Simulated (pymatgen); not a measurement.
# Li₂NH: X-ray and neutron lines compared

Li₂NH, orthorhombic, space group Imm2 (No. 44), with a = 3.546 Å, b = 5.415 Å and c = 3.455 Å (computed by DFT). Both patterns were computed from this one structure by kinematic theory, for Cu Kα radiation (1.5418 Å) and neutrons of 2.52 Å (nuclear scattering alone). The axis Q = 4π sin θ/λ doesn’t depend on the wavelength, so lines of the same planes stand at the same place.

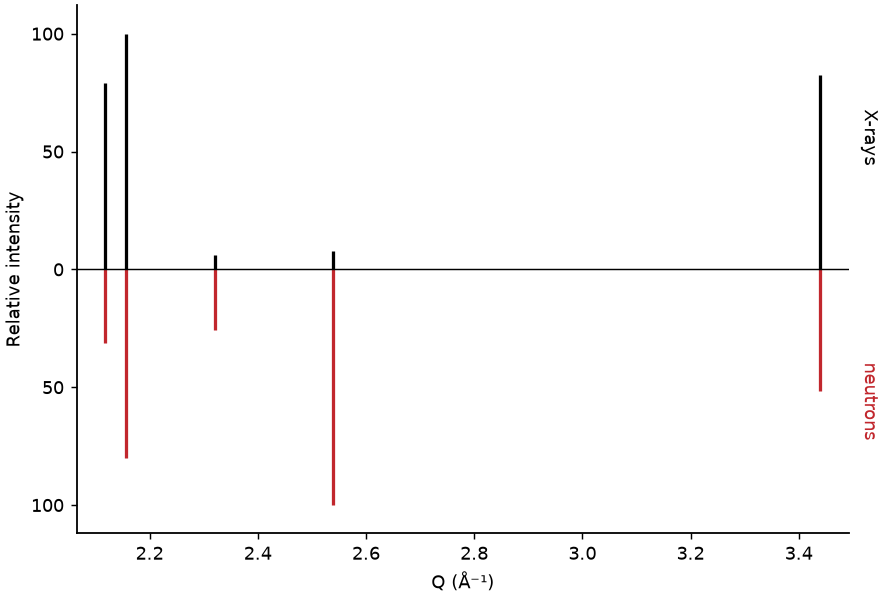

In the range that both cover, (011) (d = 2.913 Å) is the strongest line with X-rays and (101) (d = 2.475 Å) with neutrons. (101) goes from 8 % with X-rays to 100 % with neutrons. (110) goes from 79 % with X-rays to 31 % with neutrons. X-rays scatter from electrons, so N with 7 of them outweighs H with 1, and the atoms' scattering falls off towards high Q. Neutrons scatter from nuclei, without such a fall-off, and with scattering lengths that have nothing to do with the number of electrons: 9.4 fm for N, −1.9 fm for Li and −3.7 fm for H. The negative sign of Li and H means a phase opposite to that of the other nuclei. The X-ray pattern was computed with the atoms at rest, the neutron pattern with B factors of 1.4 to 2.1 Å². Both patterns are scaled to their strongest line in the range shown; lines under about 0.5 % are missing. The structure is taken as given: this run doesn't tell whether it is the form that the compound takes at room conditions.

Measured cost of the runs behind these results (pymatgen, Li2HN), all on 1 thread of Intel Xeon Platinum 8488C (Sapphire Rapids), shared host:

| run | wall time |
| --- | --- |
| X-ray powder pattern | 3.1 s |
| neutron powder pattern | 3.2 s |
